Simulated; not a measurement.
# Phonons of NaBi

NaBi, tetragonal, space group P4/mmm (No. 123); a = 3.339 Å and c = 4.765 Å. The phonons were computed with LDA from force constants that density-functional perturbation theory gave on 4 × 4 × 2 wavevectors (a plane-wave cutoff of 420 eV and 16 × 16 × 10 k-points), at the computed lattice constants. Acoustic and optical branches have colours of their own. The density of states beside it is slightly smoothed.

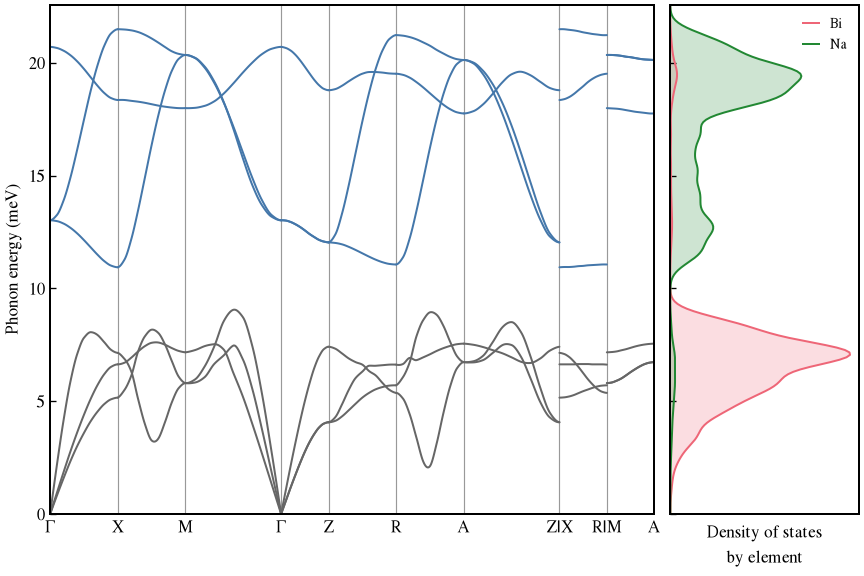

The primitive cell holds two atoms, which makes six branches: three acoustic ones and three optical ones. On the lines shown the spectrum ends at 21.5 meV, at X. A gap from 9.1 to 10.9 meV parts the acoustic from the optical branches on these lines. Next to Γ, towards X, the slopes of the three acoustic branches are 1.3, 1.5 and 3.5 km/s; these are the speeds of sound in that direction. With these modes the heat capacity at 300 K is 98 % of the Dulong–Petit value. The zero-point energy comes to 17.9 meV per atom.

| point | frequencies (meV) |
| --- | --- |
| Γ | 0.0 (3×), 13.0 (2×), 20.7 |
| X | 5.2, 6.6, 7.1, 10.9, 18.3, 21.5 |
| M | 5.8 (2×), 7.2, 18.0, 20.3 (2×) |
| Z | 4.1 (2×), 7.4, 12.0 (2×), 18.8 |
| R | 5.4, 5.7, 6.6, 11.1, 19.5, 21.2 |
| A | 6.7 (2×), 7.6, 17.8, 20.1 (2×) |

Measured cost: 3.9 min on 8 threads of Intel Xeon 6975P-C (Granite Rapids), shared host (DFPT phonons, LDA, NaBi, 2 atoms, k-mesh 16×16×10, cutoff 420 eV, q-mesh 4×4×2).
